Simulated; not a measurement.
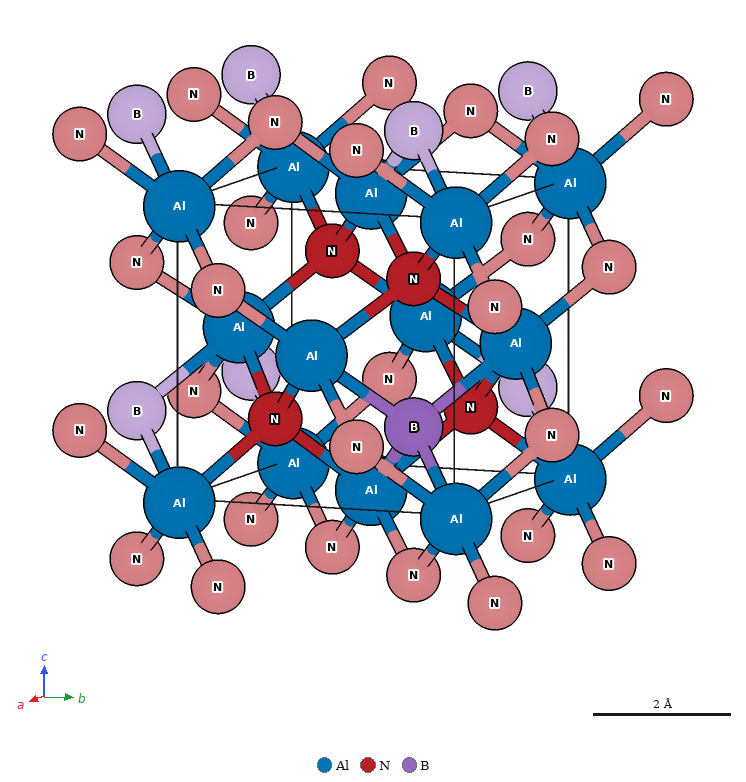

**Figure 1.** The structure as given in the input (ball-and-stick view of the cell of the calculation, seen slightly off an axis; neighbours outside the cell are drawn fainter). An atom can appear more than once, as a periodic image. Near neighbours in the periodic cell (some may lie outside the picture): Al has 1 B at 1.99 Å and 4 N at 1.82 to 1.94 Å; N has 4 Al at 1.82 to 1.94 Å; B has 4 Al at 1.99 Å.

## Run report: Al$_{4}$BN$_{4}$ (charge −4), single-point calculation

System: Al$_{4}$BN$_{4}$ (defect cell, 9 atoms in the cell, total charge −4).
Method: DFT, PBE, plane waves, PAW, spin-polarised.

The structure derives from a Materials Project entry. Some settings of this run were made unusual or wrong on purpose.

Input
```yaml
crystal:
  lattice:
    - [0.0, -4.4031742003, 0.0]
    - [0.0, 0.0, -4.4031742003]
    - [4.4031742003, 0.0, 0.0]
  atoms:
    - { symbol: Al, position: [0.0111702343, 0.0111702343, -0.0111702343], spin: 0.125 }
    - { symbol: Al, position: [0.4888297657, 0.0111702343, 0.5111702343], spin: 0.125 }
    - { symbol: Al, position: [0.0111702343, 0.4888297657, 0.5111702343], spin: 0.125 }
    - { symbol: Al, position: [0.4888297657, 0.4888297657, -0.0111702343], spin: 0.125 }
    - { symbol: "N", position: [0.75, 0.75, 0.75], spin: 0.125 }
    - { symbol: "N", position: [0.25, 0.75, 0.25], spin: 0.125 }
    - { symbol: "N", position: [0.75, 0.25, 0.25], spin: 0.125 }
    - { symbol: "N", position: [0.25, 0.25, 0.75] }
    - { symbol: B, position: [0.75, 0.75, 0.25], spin: 0.125 }
  host:
    lattice:
      - [0.0, 2.2015871002, 2.2015871002]
      - [2.2015871002, 0.0, 2.2015871002]
      - [2.2015871002, 2.2015871002, 0.0]
    atoms:
      - { symbol: Al, position: [0.0, 0.0, 0.0] }
      - { symbol: "N", position: [0.75, 0.75, 0.75] }
basis:
  ecutwfc: 420
  xc_grid: 2
kpoints:
  mp_grid: { grid: [3, 3, 3], shift: [0.0, 0.0, 0.0] }
hamiltonian:
  xc: pbe
scf:
  occupations: { method: gaussian, width: 0.01 }
  max_iter: 50
output:
  forces: true
  eigenvalues: true
magnetization:
  spin_polarized: true
total_charge: -4
```

Hardware: 4 threads of Intel Xeon (Granite Rapids), 32 GiB of memory available, shared host.

Run as:
```bash
dft run input.yaml --threads 4 --pin off --max-ram 10240MiB --backend cpu --events-out ev --progress --plain --runs-dir out
```

Log
```
Engine: dft, x86_64-unknown-linux-gnu
Pseudopotentials: kind: paw
Pseudopotential: Al, paw, valence charge 3, recommended cutoff 420 eV (normal), Al.paw
Pseudopotential: N, paw, valence charge 5, recommended cutoff 420 eV (normal), N.paw
Pseudopotential: B, paw, valence charge 3, recommended cutoff 420 eV (normal), B.paw
Functional definition: PBE
  parameter kappa = 0.804
  parameter beta = 0.06672455060314922
  exchange = pbe_x(kappa = kappa, mu = beta*pi^2/3)
  correlation = pbe_c(beta = beta)
Crystal: 9 atoms, lattice volume = 85.368 Å³
Basis set: ecut = 420 eV, 1743 PW (Γ), exchange–correlation on 60×60×60 points (8 copies of the dense FFT grid, shifted against one another)
Bands: 29, of which v1, the nominal top of the filled ones, is band 20 counted from 1 (19 counted from 0)
Symmetry: 24 space group operations
Space group: P-43m (ITA 215), of the structure as read, at distance tolerance 4.4e-5 Å
Magnetic group: BNS 215.70 (UNI 1572), of the structure as read, at distance tolerance 4.4e-5 Å
k-points: 4 of 27 (time reversal used)
Non-local potential: Al, projectors of the file, l = 0: 2, l = 1: 2, l = 2: 1
Non-local potential: N, projectors of the file, l = 0: 2, l = 1: 2, l = 2: 1
Non-local potential: B, projectors of the file, l = 0: 2, l = 1: 2, l = 2: 1
PAW form: soft (Blöchl's): semilocal exchange-correlation on the pseudo side does not see the compensation charge
PAW one-centre angular grid: Al, 110 points (default); XC on 64 Gauss nodes
PAW one-centre angular grid: N, 110 points (default); XC on 64 Gauss nodes
PAW one-centre angular grid: B, 110 points (default); XC on 64 Gauss nodes
Initial density: superposition of atomic densities (chi_scale 0.1, normalization cell, long waves kept (reshape's long-wave potential 0.00 eV rms))
Starting moments: Σ|m| = 1 μB on 8 of 9 sites
Initial wavefunctions: pseudopotential atomic-orbital guess
Functional: x = pbe(κ = 0.804, μ = 0.2195149727645171), c = pbe(β = 0.06672455060314922)
SCF iter   1: F=—  HF=-3797.272069 eV  |F-HF|=—  |Δ(HF+E_count)|=         —  Δρ=5.81e-2 (↑5.81e-2 ↓5.78e-2)  dr2=1.81e1  dr2_m=2.04e-2  M=0.481 μB ∫|m|=0.481 μB  β_m=0.30  ethr=3.10e-3  ⟨swp⟩=7.0  Hψ=1203  notcnv=0
preconditioner: auto → Resta (q_TF=auto, 2.394 Å⁻¹)  ε∞=5.0  [insulator: Δε(μ)=0.026 eV  Ē_g=12.623 eV  σ=0.010 eV  W_gap=0.58  n_scr=18 (ndim 8)  ℏωp=25.1 eV  f_vac=0.000  D(μ)=24.56/eV (n_scr^D=514)  ε∞_Penn≈5.0]
spin=Collinear: Resta preconditioning applied to the charge; magnetization (m = ρ↑ − ρ↓) channel mixes plain (no charge-response kernel on spin).
SCF iter   2: F=—  HF=-3794.080346 eV  |F-HF|=—  |Δ(HF+E_count)|=    3.19e0  Δρ=2.73e-2 (↑2.73e-2 ↓2.48e-2)  dr2=2.16e0  dr2_m=1.07e-2  M=0.481 μB ∫|m|=0.481 μB  β_m=0.30  ethr=3.10e-3  ⟨swp⟩=3.0  Hψ=500  notcnv=0  defer=30
SCF iter   3: F=—  HF=-3793.656631 eV  |F-HF|=—  |Δ(HF+E_count)|=   4.24e-1  Δρ=1.33e-2 (↑1.33e-2 ↓1.26e-2)  dr2=4.13e-1  dr2_m=6.12e-3  M=0.407 μB ∫|m|=0.407 μB  β_m=0.30  ethr=3.10e-3  ⟨swp⟩=2.5  Hψ=378  notcnv=0  defer=33
SCF iter   4: F=—  HF=-3793.617645 eV  |F-HF|=—  |Δ(HF+E_count)|=   3.90e-2  Δρ=6.97e-3 (↑6.29e-3 ↓6.97e-3)  dr2=1.28e-1  dr2_m=2.90e-3  M=0.410 μB ∫|m|=0.410 μB  β_m=0.30  ethr=1.06e-3  ⟨swp⟩=2.0  Hψ=234  notcnv=0  defer=33
SCF iter   5: F=—  HF=-3793.596258 eV  |F-HF|=—  |Δ(HF+E_count)|=   2.14e-2  Δρ=1.90e-3 (↑1.90e-3 ↓1.73e-3)  dr2=3.26e-3  dr2_m=1.48e-3  M=0.407 μB ∫|m|=0.408 μB  β_m=0.30  ethr=3.29e-4  ⟨swp⟩=2.4  Hψ=354  notcnv=0  defer=29
SCF iter   6: F=—  HF=-3793.597264 eV  |F-HF|=—  |Δ(HF+E_count)|=   1.01e-3  Δρ=1.33e-3 (↑1.33e-3 ↓1.26e-3)  dr2=1.19e-3  dr2_m=7.85e-4  M=0.407 μB ∫|m|=0.408 μB  β_m=0.30  ethr=8.35e-6  ⟨swp⟩=2.9  Hψ=370  notcnv=0  defer=29
Mixer restart at iter 6: flushing history
spin-set hold released at iteration 6 (site moments contracting): the magnetisation degrees of freedom join the quasi-Newton model from the next iteration; the mixer history was flushed
SCF iter   7: F=—  HF=-3793.597974 eV  |F-HF|=—  |Δ(HF+E_count)|=   7.10e-4  Δρ=9.51e-4 (↑9.51e-4 ↓9.18e-4)  dr2=5.53e-4  dr2_m=4.18e-4  M=0.407 μB ∫|m|=0.408 μB  β_m=0.64  ethr=3.05e-6  ⟨swp⟩=1.2  Hψ=205  notcnv=0  defer=29
SCF iter   8: F=—  HF=-3793.598920 eV  |F-HF|=—  |Δ(HF+E_count)|=   9.46e-4  Δρ=1.40e-4 (↑1.40e-4 ↓1.08e-4)  dr2=2.22e-5  dr2_m=6.37e-6  M=0.407 μB ∫|m|=0.408 μB  β_m=0.73  ethr=1.42e-6  ⟨swp⟩=2.0  Hψ=405  notcnv=0  defer=29
SCF iter   9: F=—  HF=-3793.598826 eV  |F-HF|=—  |Δ(HF+E_count)|=   9.34e-5  Δρ=4.94e-5 (↑4.13e-5 ↓4.94e-5)  dr2=4.96e-6  dr2_m=7.89e-7  M=0.407 μB ∫|m|=0.408 μB  β_m=0.87  ethr=5.70e-8  ⟨swp⟩=2.0  Hψ=336  notcnv=0  defer=29
SCF iter  10: F=—  HF=-3793.598829 eV  |F-HF|=—  |Δ(HF+E_count)|=   2.95e-6  Δρ=2.06e-5 (↑2.06e-5 ↓1.69e-5)  dr2=1.18e-6  dr2_m=6.33e-9  M=0.407 μB ∫|m|=0.408 μB  β_m=0.74  ethr=1.27e-8  ⟨swp⟩=2.0  Hψ=342  notcnv=0  defer=29
SCF iter  11: F=—  HF=-3793.598829 eV  |F-HF|=—  |Δ(HF+E_count)|=   2.24e-7  Δρ=3.66e-6 (↑3.57e-6 ↓3.66e-6)  dr2=2.21e-8  dr2_m=2.06e-9  M=0.407 μB ∫|m|=0.408 μB  β_m=0.87  ethr=2.56e-10  ⟨swp⟩=9.4  Hψ=1152  notcnv=0
SCF iter  12: F=—  HF=-3793.598829 eV  |F-HF|=—  |Δ(HF+E_count)|=   8.36e-9  Δρ=1.03e-6 (↑6.98e-7 ↓1.03e-6)  dr2=2.06e-9  dr2_m=1.18e-10  M=0.407 μB ∫|m|=0.408 μB  β_m=0.90  ethr=5.66e-11  ⟨swp⟩=3.0  Hψ=579  notcnv=0
SCF iter  13: F=-3793.598829 eV  HF=-3793.598829 eV  |F-HF|=7.00e-10  |Δ(HF+E_count)|=  3.23e-10  Δρ=5.73e-7 (↑5.73e-7 ↓4.68e-7)  dr2=8.68e-10  dr2_m=1.81e-11  M=0.407 μB ∫|m|=0.408 μB  ethr=5.28e-12  ⟨swp⟩=3.0  Hψ=455  notcnv=0
SCF 1 converged in 13 iterations: F = -3793.598829 eV  dr2 = 8.68e-10
  greatest PAW one-centre occupation: 0.831 electrons in one spin orbital (limit 2), on the N atom at site 6 (counted from 0), in its partial waves of l = 0
```

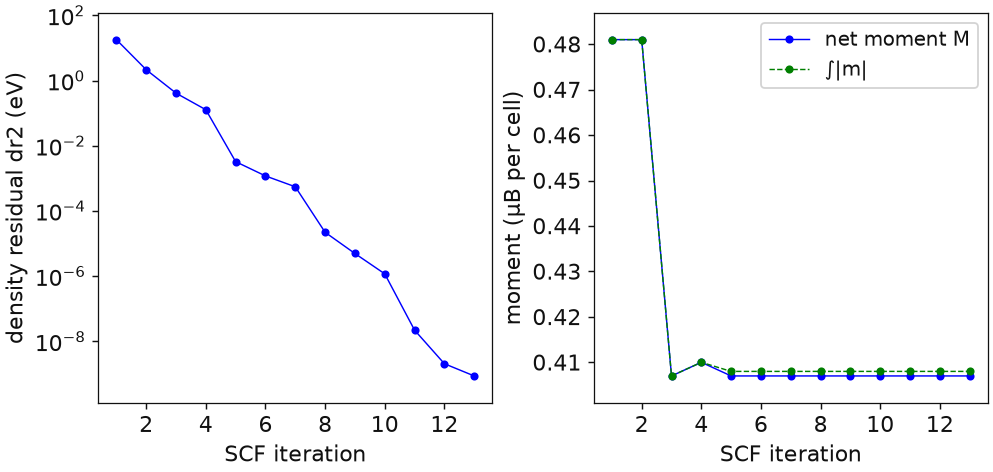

**Figure 2.** Convergence of the self-consistent field: density residual dr2 and magnetic moment against the SCF iteration. The residual falls at every step. The net moment stays at 0.4 μB per cell.

```
SCF converged after 13 iterations
Magnetization: 0.4074 μB (19.7037 up, 19.2963 down)
Absolute magnetization: 0.4086 μB (∫|ρ↑−ρ↓|, with the PAW one-centre terms)
Spin contamination: 0.0003 ħ² per cell (⟨S²⟩ above its minimum at these occupations)
Per-site moments (μB) at R_I (Å): [(0.004420344087505731, 0.7513441345214366), (0.004420344087505716, 0.7513441345214363), (0.004420344087505752, 0.7513441345214363), (0.004420344087505746, 0.7513441345214366), (0.02987259280539813, 0.7988859496140497), (0.029872592805398206, 0.7988859496140496), (0.029872592805398102, 0.7988859496140496), (0.01706157913161638, 0.7513441345214363), (0.04738684345384628, 0.8216259103121258)]
Free energy (F): -3793.598829 eV
Harris-Foulkes:  -3793.598829 eV  (|F-HF|=7.00e-10)
Internal energy: -3793.598347 eV  (E = F + TS)
E sigma→0 (E₀):  -3793.598588 eV
Entropy (-TS):   -0.000482 eV (-0.054 meV/atom)
Fermi energy:    13.223217 eV
--- Per-component energies (eV) ---
  E_band       = 134.135428
  E_kinetic    = 775.150111
  E_local      = -871.729537  (includes V_loc(G=0)·N_el)
  E_nonlocal   = 250.612316
  E_hartree    = 305.679203
  E_xc         = -485.873131
  E_vxc        = -530.439751  (∫ρ·V_xc dr)
  E_paw        = -2464.376270  (= ΣΔE_a)
  E_vpaw       = -100.815769  (= ΣTr[D̂ρ^β])
  E_aug_tail   = 0.000379  (compensation charges beyond the density's cutoff)
  E_ewald      = -1303.061419
  E_smearing   = -0.000482  (= −TS)
  E_closure    = -0.000000  (closes the sum)
  E_deformation_potential = -73.603650  (in the stress; not in F)
  Σ components = -3793.598829   (vs F -3793.598829, Δ=0.00e0)
--- Forces (eV/Å), atoms counted from 1 ---
  atom   1  Al     0.27712963     0.27712963     0.27712963
  atom   2  Al    -0.27712963    -0.27712963     0.27712963
  atom   3  Al    -0.27712963     0.27712963    -0.27712963
  atom   4  Al     0.27712963    -0.27712963    -0.27712963
  atom   5  N      0.00000000     0.00000000    -0.00000000
  atom   6  N      0.00000000    -0.00000000     0.00000000
  atom   7  N      0.00000000     0.00000000    -0.00000000
  atom   8  N     -0.00000000     0.00000000     0.00000000
  atom   9  B      0.00000000     0.00000000     0.00000000
  max |Σ_I F_I| component: 2.68e-16 eV/Å
--- Band table (eV; the first three rows and the last of 8) ---
  k-point 0 ↑: bands = ["-8.2155", "-5.9146", "-4.9014", "-4.9014", "1.5031", "1.5031", "1.5031", "4.3136", "4.3136", "4.3136", "5.4998", "5.4998", "5.4998", "5.8700", "6.9549", "6.9549", "6.9549", "9.7293", "9.7293", "10.4076", "14.7451", "14.7451", "14.7451", "16.0341", "16.0341", "16.0341", "19.0705", "19.0705", "19.0705"]
  k-point 1 ↑: bands = ["-7.7060", "-6.3665", "-5.3337", "-4.8550", "2.0915", "2.0915", "2.4745", "3.2560", "3.6297", "3.6297", "4.6374", "4.9434", "5.5140", "5.5140", "6.3830", "6.3830", "8.5566", "11.3786", "11.7821", "12.1238", "13.4538", "15.5518", "15.5933", "15.5933", "16.9307", "16.9307", "17.5730", "18.7751", "18.9243"]
  k-point 2 ↑: bands = ["-7.2875", "-6.2532", "-5.6429", "-5.2299", "1.3194", "2.3362", "2.4331", "2.7407", "3.5331", "3.7739", "4.8580", "5.3631", "5.4096", "5.6492", "6.0265", "6.9647", "9.4211", "12.4985", "12.6154", "13.1091", "13.2971", "13.5394", "15.3231", "16.7153", "16.8749", "17.0508", "17.4820", "18.3428", "18.3445"]
  k-point 3 ↓: bands = ["-6.9700", "-6.0720", "-5.4929", "-5.4929", "0.1441", "1.5144", "1.5144", "2.1646", "4.9435", "5.2932", "5.2932", "5.7893", "5.7893", "6.5194", "6.7947", "6.7947", "9.7265", "12.4116", "12.4116", "13.3598", "13.8121", "13.8121", "14.3982", "15.7020", "16.6366", "16.6366", "17.6809", "18.2847", "18.2847"]
```

What the run reported

| quantity | value |
| --- | --- |
| outcome | converged |
| electrons treated | 39 |
| free energy | −3793.5988 eV |
| Fermi energy | 13.223 eV |
| gap on the k-point mesh | none (metallic) |
| net moment of the cell | 0.41 μB |
| integrated absolute moment | 0.41 μB |
| largest force (length of the vector) | 0.480 eV/Å |
| wall time | 0.7 s (CPU time 1.9 s) |
| peak memory | 0.37 GiB |

This input holds a deliberate fault: a charge that the system can't hold (`total_charge`). The cell cannot bind or give up so many electrons; the background charge dominates. The program still converged, but the numbers can't be taken as results for the intended system. The cell is charged and computed with a neutralising background, so its energy and pressure depend on the cell and aren't those of a real crystal.
